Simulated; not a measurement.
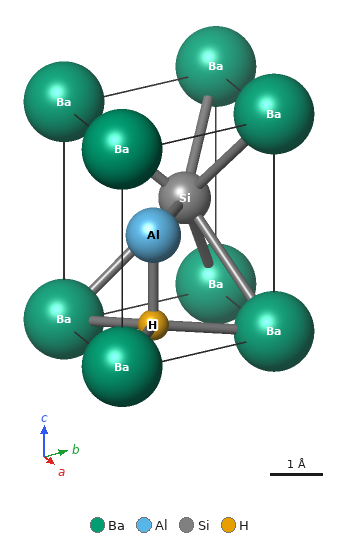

Figure 1. The structure as given in the input (ball-and-stick view of the cell of the calculation, seen slightly off an axis).

# Phonon calculation of BaAlSiH

- system: BaAlSiH (P3m1, 4 atoms in the cell)
- method: DFT, PBEsol, PAW with the program's default frozen-core files, scalar-relativistic; harmonic phonons by finite displacements, no spin polarisation

The structure derives from a Materials Project entry. It belongs to a series of runs on one base structure; here: zone-centre phonons by PAW under 15 GPa.

## Input file
```yaml
crystal:
  lattice:
    - [4.18549865918, 0.0, 0.0]
    - [-2.09274932959, 3.62474816635, 0.0]
    - [0.0, 0.0, 4.30877454574]
  atoms:
    - { symbol: Ba, position: [0.0, 0.0, 0.01931381176] }
    - { symbol: Al, position: [0.666666666667, 0.333333333333, 0.497066049304] }
    - { symbol: Si, position: [0.333333333333, 0.666666666667, 0.54180462444] }
    - { symbol: H, position: [0.666666666667, 0.333333333333, 0.084716514496] }
kpoints:
  mp_grid: { grid: [6, 6, 4] }
scf:
  occupations: { method: fixed }
hamiltonian:
  xc: pbesol
  pseudopotentials: { kind: paw }
phonons:
  supercell: [1, 1, 1]
```

Machine: 1 thread of Arm Neoverse V1, 24 GiB of memory available, shared host.

Launched with:
```bash
dft run input.yaml --threads 1 --pin off --max-ram 3072MiB --backend cpu --events-out ev --progress --plain --runs-dir out
```

## Log
```
Engine: dft, aarch64-unknown-linux-gnu
Pseudopotentials: kind: paw
Pseudopotential: Ba, paw, valence charge 10, recommended cutoff 420 eV (normal), Ba.paw
Pseudopotential: Al, paw, valence charge 3, recommended cutoff 420 eV (normal), Al.paw
Pseudopotential: Si, paw, valence charge 4, recommended cutoff 420 eV (normal), Si.paw
Pseudopotential: H, paw, valence charge 1, recommended cutoff 420 eV (normal), H.paw
Functional definition: PBEsol
  exchange = pbesol_x
  correlation = pbesol_c
Crystal: 4 atoms, lattice volume = 65.370 Å³
Basis set: ecut = 420 eV, 1221 PW (Γ), exchange–correlation on 60×60×60 points (8 copies of the dense FFT grid, shifted against one another)
Bands: 13, of which v1, the nominal top of the filled ones, is band 9 counted from 1 (8 counted from 0)
Symmetry: 6 space group operations
k-points: 24 of 144 (time reversal used)
Non-local potential: Ba, projectors of the file, l = 0: 3, l = 1: 2, l = 2: 2, l = 3: 2
Non-local potential: Al, projectors of the file, l = 0: 2, l = 1: 2, l = 2: 1
Non-local potential: Si, projectors of the file, l = 0: 2, l = 1: 2, l = 2: 2
Non-local potential: H, projectors of the file, l = 0: 2, l = 1: 1
PAW form: soft (Blöchl's): semilocal exchange-correlation on the pseudo side does not see the compensation charge
PAW frozen core: Ba, regenerated for the run's functional, and the local potential with it (the file was generated under x = pbe(κ = 0.804, μ = 0.2195149727645171), c = pbe(β = 0.06672455060314922))
PAW frozen core: Al, regenerated for the run's functional, and the local potential with it (the file was generated under x = pbe(κ = 0.804, μ = 0.2195149727645171), c = pbe(β = 0.06672455060314922))
PAW frozen core: Si, regenerated for the run's functional, and the local potential with it (the file was generated under x = pbe(κ = 0.804, μ = 0.2195149727645171), c = pbe(β = 0.06672455060314922))
PAW one-centre angular grid: Ba, 194 points (default); XC on 64 Gauss nodes
PAW one-centre angular grid: Al, 110 points (default); XC on 64 Gauss nodes
PAW one-centre angular grid: Si, 110 points (default); XC on 64 Gauss nodes
PAW one-centre angular grid: H, 110 points (default); XC on 64 Gauss nodes
Initial density: superposition of atomic densities (neutral atoms: chi_scale 0, normalization atom), corrected by the library's trained network
Initial wavefunctions: pseudopotential atomic-orbital guess
Functional: x = pbesol(κ = 0.804, μ = 0.12345679012345678), c = pbesol(β = 0.046)
SCF iter   1: F=—  HF=-7025.581416 eV  |F-HF|=—  |Δ(HF+E_count)|=         —  Δρ=6.18e-3  dr2=2.35e-2  ethr=1.77e-3  ⟨swp⟩=4.1  Hψ=1718  notcnv=0  defer=34
preconditioner: auto → none  [insulator: Δε(μ)=0.208 eV  Ē_g=10.150 eV  n_scr=8 (ndim 8)  ℏωp=18.4 eV  f_vac=0.000  ε∞_Penn≈4.3]
SCF iter   2: F=—  HF=-7025.572157 eV  |F-HF|=—  |Δ(HF+E_count)|=   9.26e-3  Δρ=1.82e-3  dr2=1.70e-3  ethr=1.31e-4  ⟨swp⟩=2.1  Hψ=643  notcnv=0  defer=47
SCF iter   3: F=—  HF=-7025.571777 eV  |F-HF|=—  |Δ(HF+E_count)|=   3.80e-4  Δρ=3.95e-4  dr2=7.90e-5  ethr=9.46e-6  ⟨swp⟩=2.0  Hψ=466  notcnv=0  defer=47
SCF iter   4: F=—  HF=-7025.571738 eV  |F-HF|=—  |Δ(HF+E_count)|=   3.91e-5  Δρ=1.25e-4  dr2=8.41e-6  ethr=4.39e-7  ⟨swp⟩=2.2  Hψ=448  notcnv=0  defer=30
SCF iter   5: F=—  HF=-7025.571738 eV  |F-HF|=—  |Δ(HF+E_count)|=   4.11e-8  Δρ=3.19e-5  dr2=5.82e-7  ethr=4.67e-8  ⟨swp⟩=2.3  Hψ=476  notcnv=0  defer=8
SCF iter   6: F=—  HF=-7025.571739 eV  |F-HF|=—  |Δ(HF+E_count)|=   8.11e-7  Δρ=7.17e-6  dr2=2.46e-8  ethr=3.23e-9  ⟨swp⟩=2.3  Hψ=474  notcnv=0  defer=2
SCF iter   7: F=—  HF=-7025.571739 eV  |F-HF|=—  |Δ(HF+E_count)|=   4.25e-9  Δρ=2.18e-6  dr2=1.80e-9  ethr=1.37e-10  ⟨swp⟩=2.2  Hψ=502  notcnv=0  defer=2
SCF iter   8: F=—  HF=-7025.571739 eV  |F-HF|=—  |Δ(HF+E_count)|=  6.10e-10  Δρ=4.74e-7  dr2=3.11e-10  ethr=1.00e-11  ⟨swp⟩=2.2  Hψ=471  notcnv=0  defer=2
SCF iter   9: F=-7025.571739 eV  HF=-7025.571739 eV  |F-HF|=9.09e-13  |Δ(HF+E_count)|=  8.00e-11  Δρ=8.51e-8  dr2=2.12e-12  ethr=1.00e-12  ⟨swp⟩=6.9  Hψ=1879  notcnv=0
SCF 1 converged in 9 iterations: F = -7025.571739 eV  dr2 = 2.12e-12
  greatest PAW one-centre occupation: 0.955 electrons in one spin orbital (limit 2), on the Ba atom at site 0 (counted from 0), in its partial waves of l = 0
Symmetry: 2 space group operations
k-points: 47 of 144 (time reversal used)
Initial density: handed on by an earlier stage of this run
Initial wavefunctions: those handed on with the density
iter 1 solved again at ethr=5.03e-8 eV; its pass at ethr=3.10e-3 eV (dr2=9.05e-6 eV) is discarded
SCF iter   1: F=—  HF=-7025.571750 eV  |F-HF|=—  |Δ(HF+E_count)|=         —  Δρ=8.73e-5  dr2=1.19e-5  ethr=5.03e-8  ⟨swp⟩=3.0  Hψ=3871  notcnv=0  defer=93
preconditioner: auto → none  [insulator: Δε(μ)=0.221 eV  Ē_g=10.151 eV  n_scr=8 (ndim 8)  ℏωp=18.4 eV  f_vac=0.000  ε∞_Penn≈4.3]
SCF iter   2: F=—  HF=-7025.571710 eV  |F-HF|=—  |Δ(HF+E_count)|=   3.91e-5  Δρ=3.14e-5  dr2=7.96e-7  ethr=5.03e-8  ⟨swp⟩=2.1  Hψ=915  notcnv=0  defer=43
SCF iter   3: F=—  HF=-7025.571711 eV  |F-HF|=—  |Δ(HF+E_count)|=   7.85e-7  Δρ=1.33e-5  dr2=6.98e-8  ethr=4.42e-9  ⟨swp⟩=2.1  Hψ=946  notcnv=0  defer=10
SCF iter   4: F=—  HF=-7025.571711 eV  |F-HF|=—  |Δ(HF+E_count)|=   6.29e-9  Δρ=3.78e-6  dr2=5.68e-9  ethr=3.88e-10  ⟨swp⟩=2.2  Hψ=1029  notcnv=0  defer=10
SCF iter   5: F=—  HF=-7025.571711 eV  |F-HF|=—  |Δ(HF+E_count)|=  4.57e-10  Δρ=7.61e-7  dr2=1.79e-10  ethr=3.16e-11  ⟨swp⟩=2.3  Hψ=991  notcnv=0  defer=10
SCF iter   6: F=-7025.571711 eV  HF=-7025.571711 eV  |F-HF|=2.73e-12  |Δ(HF+E_count)|=  5.28e-11  Δρ=1.39e-7  dr2=4.44e-12  ethr=1.00e-12  ⟨swp⟩=4.2  Hψ=3110  notcnv=0
SCF 2 converged in 6 iterations: F = -7025.571711 eV  dr2 = 4.44e-12
iter 1 solved again at ethr=1.04e-11 eV; its pass at ethr=3.10e-3 eV (dr2=1.87e-9 eV) is discarded
SCF iter   1: F=—  HF=-7025.571747 eV  |F-HF|=—  |Δ(HF+E_count)|=         —  Δρ=2.05e-6  dr2=2.29e-9  ethr=1.04e-11  ⟨swp⟩=2.0  Hψ=3533  notcnv=0  defer=47
preconditioner: auto → none  [insulator: Δε(μ)=0.223 eV  Ē_g=10.151 eV  n_scr=8 (ndim 8)  ℏωp=18.4 eV  f_vac=0.000  ε∞_Penn≈4.3]
SCF iter   2: F=—  HF=-7025.571711 eV  |F-HF|=—  |Δ(HF+E_count)|=   3.57e-5  Δρ=1.26e-6  dr2=1.23e-9  ethr=1.04e-11  ⟨swp⟩=3.1  Hψ=1153  notcnv=0  defer=47
SCF iter   3: F=—  HF=-7025.571711 eV  |F-HF|=—  |Δ(HF+E_count)|=  2.63e-10  Δρ=7.66e-7  dr2=3.29e-10  ethr=6.83e-12  ⟨swp⟩=1.5  Hψ=705  notcnv=0  defer=47
SCF iter   4: F=—  HF=-7025.571711 eV  |F-HF|=—  |Δ(HF+E_count)|=  4.46e-11  Δρ=3.67e-7  dr2=6.91e-11  ethr=1.83e-12  ⟨swp⟩=1.1  Hψ=634  notcnv=0  defer=47
SCF iter   5: F=—  HF=-7025.571711 eV  |F-HF|=—  |Δ(HF+E_count)|=  8.19e-12  Δρ=1.14e-7  dr2=6.77e-12  ethr=1.00e-12  ⟨swp⟩=1.0  Hψ=611  notcnv=0  defer=47
SCF iter   6: F=-7025.571711 eV  HF=-7025.571711 eV  |F-HF|=2.73e-12  |Δ(HF+E_count)|=  9.09e-13  Δρ=6.65e-8  dr2=2.06e-12  ethr=1.00e-12  ⟨swp⟩=5.0  Hψ=2414  notcnv=0
SCF 3 converged in 6 iterations: F = -7025.571711 eV  dr2 = 2.06e-12
iter 1 solved again at ethr=4.54e-8 eV; its pass at ethr=3.10e-3 eV (dr2=8.16e-6 eV) is discarded
SCF iter   1: F=—  HF=-7025.571744 eV  |F-HF|=—  |Δ(HF+E_count)|=         —  Δρ=9.99e-5  dr2=1.15e-5  ethr=4.54e-8  ⟨swp⟩=2.0  Hψ=3296  notcnv=0  defer=53
SCF iter   2: F=—  HF=-7025.571705 eV  |F-HF|=—  |Δ(HF+E_count)|=   3.91e-5  Δρ=3.62e-5  dr2=6.63e-7  ethr=4.54e-8  ⟨swp⟩=2.0  Hψ=840  notcnv=0  defer=40
SCF iter   3: F=—  HF=-7025.571706 eV  |F-HF|=—  |Δ(HF+E_count)|=   8.07e-7  Δρ=1.54e-5  dr2=1.14e-7  ethr=3.68e-9  ⟨swp⟩=2.2  Hψ=980  notcnv=0  defer=11
SCF iter   4: F=—  HF=-7025.571706 eV  |F-HF|=—  |Δ(HF+E_count)|=   1.14e-8  Δρ=3.19e-6  dr2=1.29e-8  ethr=6.32e-10  ⟨swp⟩=2.6  Hψ=948  notcnv=0  defer=11
SCF iter   5: F=—  HF=-7025.571706 eV  |F-HF|=—  |Δ(HF+E_count)|=   3.57e-9  Δρ=5.09e-7  dr2=1.08e-10  ethr=7.14e-11  ⟨swp⟩=2.3  Hψ=947  notcnv=0  defer=11
SCF iter   6: F=—  HF=-7025.571706 eV  |F-HF|=—  |Δ(HF+E_count)|=  2.82e-11  Δρ=1.37e-7  dr2=6.70e-12  ethr=1.00e-12  ⟨swp⟩=6.1  Hψ=2765  notcnv=0
SCF iter   7: F=-7025.571706 eV  HF=-7025.571706 eV  |F-HF|=4.55e-12  |Δ(HF+E_count)|=  5.46e-12  Δρ=2.05e-8  dr2=2.67e-13  ethr=1.00e-12  ⟨swp⟩=5.0  Hψ=2459  notcnv=0
SCF 4 converged in 7 iterations: F = -7025.571706 eV  dr2 = 2.67e-13
iter 1 solved again at ethr=8.70e-12 eV; its pass at ethr=3.10e-3 eV (dr2=1.57e-9 eV) is discarded
SCF iter   1: F=—  HF=-7025.571745 eV  |F-HF|=—  |Δ(HF+E_count)|=         —  Δρ=2.04e-6  dr2=2.33e-9  ethr=8.70e-12  ⟨swp⟩=2.1  Hψ=3354  notcnv=0  defer=47
SCF iter   2: F=—  HF=-7025.571710 eV  |F-HF|=—  |Δ(HF+E_count)|=   3.56e-5  Δρ=1.25e-6  dr2=1.28e-9  ethr=8.70e-12  ⟨swp⟩=3.2  Hψ=1220  notcnv=0  defer=47
SCF iter   3: F=—  HF=-7025.571710 eV  |F-HF|=—  |Δ(HF+E_count)|=  2.80e-10  Δρ=7.52e-7  dr2=3.37e-10  ethr=7.10e-12  ⟨swp⟩=1.6  Hψ=740  notcnv=0  defer=47
SCF iter   4: F=—  HF=-7025.571710 eV  |F-HF|=—  |Δ(HF+E_count)|=  5.55e-11  Δρ=3.86e-7  dr2=7.93e-11  ethr=1.87e-12  ⟨swp⟩=1.1  Hψ=618  notcnv=0  defer=47
SCF iter   5: F=—  HF=-7025.571710 eV  |F-HF|=—  |Δ(HF+E_count)|=  1.00e-11  Δρ=1.69e-7  dr2=1.43e-11  ethr=1.00e-12  ⟨swp⟩=1.0  Hψ=611  notcnv=0  defer=47
SCF iter   6: F=-7025.571710 eV  HF=-7025.571710 eV  |F-HF|=3.64e-12  |Δ(HF+E_count)|=  1.82e-12  Δρ=8.90e-8  dr2=3.73e-12  ethr=1.00e-12  ⟨swp⟩=5.0  Hψ=2447  notcnv=0
SCF 5 converged in 6 iterations: F = -7025.571710 eV  dr2 = 3.73e-12
iter 1 solved again at ethr=3.72e-8 eV; its pass at ethr=3.10e-3 eV (dr2=6.70e-6 eV) is discarded
SCF iter   1: F=—  HF=-7025.571765 eV  |F-HF|=—  |Δ(HF+E_count)|=         —  Δρ=1.25e-4  dr2=8.23e-6  ethr=3.72e-8  ⟨swp⟩=2.0  Hψ=3223  notcnv=0  defer=47
preconditioner: auto → none  [insulator: Δε(μ)=0.227 eV  Ē_g=10.152 eV  n_scr=8 (ndim 8)  ℏωp=18.4 eV  f_vac=0.000  ε∞_Penn≈4.3]
SCF iter   2: F=—  HF=-7025.571726 eV  |F-HF|=—  |Δ(HF+E_count)|=   3.85e-5  Δρ=5.08e-5  dr2=1.01e-6  ethr=3.72e-8  ⟨swp⟩=2.3  Hψ=772  notcnv=0  defer=41
SCF iter   3: F=—  HF=-7025.571727 eV  |F-HF|=—  |Δ(HF+E_count)|=   3.30e-7  Δρ=1.21e-5  dr2=1.00e-7  ethr=5.63e-9  ⟨swp⟩=2.3  Hψ=998  notcnv=0  defer=6
SCF iter   4: F=—  HF=-7025.571727 eV  |F-HF|=—  |Δ(HF+E_count)|=   2.52e-8  Δρ=3.19e-6  dr2=5.20e-9  ethr=5.57e-10  ⟨swp⟩=2.2  Hψ=942  notcnv=0  defer=6
SCF iter   5: F=—  HF=-7025.571727 eV  |F-HF|=—  |Δ(HF+E_count)|=  8.11e-10  Δρ=6.91e-7  dr2=1.61e-10  ethr=2.89e-11  ⟨swp⟩=2.8  Hψ=976  notcnv=0  defer=6
SCF iter   6: F=—  HF=-7025.571727 eV  |F-HF|=—  |Δ(HF+E_count)|=  3.64e-12  Δρ=1.64e-7  dr2=7.40e-12  ethr=1.00e-12  ⟨swp⟩=2.1  Hψ=964  notcnv=0  defer=6
SCF iter   7: F=-7025.571727 eV  HF=-7025.571727 eV  |F-HF|=0.00e0  |Δ(HF+E_count)|=  3.64e-12  Δρ=2.01e-8  dr2=2.21e-13  ethr=1.00e-12  ⟨swp⟩=5.0  Hψ=2493  notcnv=0
SCF 6 converged in 7 iterations: F = -7025.571727 eV  dr2 = 2.21e-13
iter 1 solved again at ethr=9.89e-12 eV; its pass at ethr=3.10e-3 eV (dr2=1.78e-9 eV) is discarded
SCF iter   1: F=—  HF=-7025.571761 eV  |F-HF|=—  |Δ(HF+E_count)|=         —  Δρ=2.37e-6  dr2=2.38e-9  ethr=9.89e-12  ⟨swp⟩=2.1  Hψ=3336  notcnv=0  defer=47
preconditioner: auto → none  [insulator: Δε(μ)=0.218 eV  Ē_g=10.151 eV  n_scr=8 (ndim 8)  ℏωp=18.4 eV  f_vac=0.000  ε∞_Penn≈4.3]
SCF iter   2: F=—  HF=-7025.571726 eV  |F-HF|=—  |Δ(HF+E_count)|=   3.53e-5  Δρ=1.31e-6  dr2=1.23e-9  ethr=9.89e-12  ⟨swp⟩=3.1  Hψ=1180  notcnv=0  defer=47
SCF iter   3: F=—  HF=-7025.571726 eV  |F-HF|=—  |Δ(HF+E_count)|=  2.53e-10  Δρ=8.22e-7  dr2=3.28e-10  ethr=6.81e-12  ⟨swp⟩=1.5  Hψ=706  notcnv=0  defer=47
SCF iter   4: F=—  HF=-7025.571726 eV  |F-HF|=—  |Δ(HF+E_count)|=  3.37e-11  Δρ=2.42e-7  dr2=3.12e-11  ethr=1.82e-12  ⟨swp⟩=2.4  Hψ=783  notcnv=0  defer=47
SCF iter   5: F=-7025.571726 eV  HF=-7025.571726 eV  |F-HF|=9.09e-13  |Δ(HF+E_count)|=  1.82e-12  Δρ=3.85e-8  dr2=1.43e-12  ethr=1.00e-12  ⟨swp⟩=4.6  Hψ=2760  notcnv=0
SCF 7 converged in 5 iterations: F = -7025.571726 eV  dr2 = 1.43e-12
iter 1 solved again at ethr=2.74e-8 eV; its pass at ethr=3.10e-3 eV (dr2=4.93e-6 eV) is discarded
SCF iter   1: F=—  HF=-7025.571747 eV  |F-HF|=—  |Δ(HF+E_count)|=         —  Δρ=9.18e-5  dr2=6.12e-6  ethr=2.74e-8  ⟨swp⟩=2.0  Hψ=3336  notcnv=0  defer=47
SCF iter   2: F=—  HF=-7025.571709 eV  |F-HF|=—  |Δ(HF+E_count)|=   3.78e-5  Δρ=3.38e-5  dr2=5.59e-7  ethr=2.74e-8  ⟨swp⟩=2.0  Hψ=830  notcnv=0  defer=39
SCF iter   3: F=—  HF=-7025.571708 eV  |F-HF|=—  |Δ(HF+E_count)|=   1.01e-6  Δρ=1.25e-5  dr2=8.56e-8  ethr=3.11e-9  ⟨swp⟩=2.1  Hψ=966  notcnv=0  defer=15
SCF iter   4: F=—  HF=-7025.571708 eV  |F-HF|=—  |Δ(HF+E_count)|=   1.10e-8  Δρ=2.35e-6  dr2=5.09e-9  ethr=4.76e-10  ⟨swp⟩=2.9  Hψ=973  notcnv=0  defer=15
SCF iter   5: F=—  HF=-7025.571708 eV  |F-HF|=—  |Δ(HF+E_count)|=   1.02e-9  Δρ=4.86e-7  dr2=9.20e-11  ethr=2.83e-11  ⟨swp⟩=2.9  Hψ=978  notcnv=0  defer=15
SCF iter   6: F=-7025.571708 eV  HF=-7025.571708 eV  |F-HF|=0.00e0  |Δ(HF+E_count)|=  1.36e-11  Δρ=1.05e-7  dr2=4.91e-12  ethr=1.00e-12  ⟨swp⟩=5.9  Hψ=2747  notcnv=0
SCF 8 converged in 6 iterations: F = -7025.571708 eV  dr2 = 4.91e-12
iter 1 solved again at ethr=9.03e-12 eV; its pass at ethr=3.10e-3 eV (dr2=1.63e-9 eV) is discarded
SCF iter   1: F=—  HF=-7025.571739 eV  |F-HF|=—  |Δ(HF+E_count)|=         —  Δρ=1.93e-6  dr2=1.87e-9  ethr=9.03e-12  ⟨swp⟩=2.0  Hψ=3350  notcnv=0  defer=47
preconditioner: auto → none  [insulator: Δε(μ)=0.226 eV  Ē_g=10.152 eV  n_scr=8 (ndim 8)  ℏωp=18.4 eV  f_vac=0.000  ε∞_Penn≈4.3]
SCF iter   2: F=—  HF=-7025.571705 eV  |F-HF|=—  |Δ(HF+E_count)|=   3.42e-5  Δρ=1.30e-6  dr2=1.34e-9  ethr=9.03e-12  ⟨swp⟩=3.1  Hψ=1192  notcnv=0  defer=47
SCF iter   3: F=—  HF=-7025.571705 eV  |F-HF|=—  |Δ(HF+E_count)|=  2.70e-10  Δρ=8.17e-7  dr2=4.04e-10  ethr=7.43e-12  ⟨swp⟩=1.1  Hψ=624  notcnv=0  defer=47
SCF iter   4: F=—  HF=-7025.571705 eV  |F-HF|=—  |Δ(HF+E_count)|=  6.46e-11  Δρ=3.71e-7  dr2=7.91e-11  ethr=2.25e-12  ⟨swp⟩=1.4  Hψ=662  notcnv=0  defer=47
SCF iter   5: F=—  HF=-7025.571705 eV  |F-HF|=—  |Δ(HF+E_count)|=  1.00e-11  Δρ=1.54e-7  dr2=1.21e-11  ethr=1.00e-12  ⟨swp⟩=1.0  Hψ=611  notcnv=0  defer=47
SCF iter   6: F=-7025.571705 eV  HF=-7025.571705 eV  |F-HF|=1.82e-12  |Δ(HF+E_count)|=    0.00e0  Δρ=7.81e-8  dr2=2.90e-12  ethr=1.00e-12  ⟨swp⟩=5.0  Hψ=2379  notcnv=0
SCF 9 converged in 6 iterations: F = -7025.571705 eV  dr2 = 2.90e-12
SCF converged after 9 iterations
Free energy (F): -7025.571739 eV
Harris-Foulkes:  -7025.571739 eV  (|F-HF|=9.09e-13)
Internal energy: -7025.571739 eV  (E = F + TS)
E sigma→0 (E₀):  -7025.571739 eV
Fermi energy:    9.894895 eV
--- Per-component energies (eV) ---
  E_band       = 11.716854
  E_kinetic    = 255.115547
  E_local      = -230.798610  (includes V_loc(G=0)·N_el)
  E_nonlocal   = 98.514748
  E_hartree    = 81.426186
  E_xc         = -274.580960
  E_vxc        = -229.472477  (∫ρ·V_xc dr)
  E_paw        = -6095.597147  (= ΣΔE_a)
  E_vpaw       = -44.493544  (= ΣTr[D̂ρ^β])
  E_aug_tail   = -0.001178  (compensation charges beyond the density's cutoff)
  E_ewald      = -859.852458
  E_core_change = 0.202133  (= ΣΔE_core)
  E_smearing   = -0.000000  (= −TS)
  E_closure    = 0.000000  (closes the sum)
  Σ components = -7025.571739   (vs F -7025.571739, Δ=0.00e0)
--- Forces (eV/Å), atoms counted from 1 ---
  atom   1  Ba    -0.00000000    -0.00000000     0.00002308
  atom   2  Al     0.00000000     0.00000000     0.00109709
  atom   3  Si    -0.00000000    -0.00000000    -0.00134588
  atom   4  H     -0.00000000    -0.00000000     0.00022777
  max |Σ_I F_I| component: 2.06e-6 eV/Å
--- Band table (eV; the first three rows and the last of 24) ---
  k-point 0: bands = ["-16.7961", "-2.3500", "-1.8914", "-1.8914", "0.1796", "5.6651", "8.2059", "8.2059", "9.5196", "10.4794", "12.6487", "12.6487", "14.5126"]
  k-point 1: bands = ["-16.7755", "-3.0341", "-1.8533", "-1.8533", "1.2452", "5.1077", "8.4978", "8.4978", "9.4821", "11.2093", "11.2093", "11.4280", "13.0204"]
  k-point 2: bands = ["-16.7547", "-3.5051", "-1.8144", "-1.8144", "2.4873", "4.0627", "8.8901", "8.8901", "9.8949", "10.5430", "10.5430", "11.7306", "11.7306"]
  k-point 23: bands = ["-16.6508", "-2.7819", "-2.7302", "-2.4806", "2.2303", "3.5242", "6.2912", "7.8515", "9.1822", "13.3648", "13.9664", "14.0326", "15.4513"]
--- Phonons: 8 displaced members + reference (amplitude 0.0025 Å, Σ member SCF iterations 49) ---
  symmetry images taken by strict's conditions (phonons.symmetry_images: auto; settled by no image being taken that strict refuses)
  ASR residual: 5.696e-4 → 0.000e0 eV/Å²; symmetrization residual: 4.718e-4 eV/Å²
  largest component of a force at the reference: 1.3e-3 eV/Å
  ASR residual per site (eV/Å²): 5.68e-5 1.39e-4 2.82e-4 5.70e-4
  Γ frequencies (cm⁻¹): 0.00 0.00 0.00 192.39 215.49 215.49 241.04 460.63 460.63 1005.76 1037.03 1037.03
  density of states and harmonic sums: on the 17×17×14 q-mesh, interpolated from the force constants of a 1×1×1 supercell (no non-analytic term)
  largest difference from the sums on the solved wave vectors: F 4.67e-1 eV, S 7.25e-4 and C_V 2.57e-4 eV/K
  zero-point energy: 0.322317 eV/cell   skipped modes (ω ≤ 0): 15, of them read as no rigid motion or as one in doubt: 12 (1.063e-2 modes/cell left out, lowest -22.42 cm⁻¹)   left out of the sums: 9.47e-4 of the cell's modes: C_V's classical limit lies that fraction below 3 k_B per atom; for a crystal, a wire or a layer, F and S can be off by more, and a phonons.interpolated_qmesh denser along its periods is the remedy for the sampling
```

## Summary

| quantity | value |
| --- | --- |
| outcome | converged |
| space group (tolerance 0.01 Å) | P3m1 (156) |
| electrons treated | 18 |
| free energy | −7025.5717 eV |
| Fermi energy | 9.895 eV |
| gap on the k-point mesh | 0.22 eV |
| largest force (length of the vector) | 0.001 eV/Å |
| wall time | 38 s |
| peak memory | 0.34 GiB |
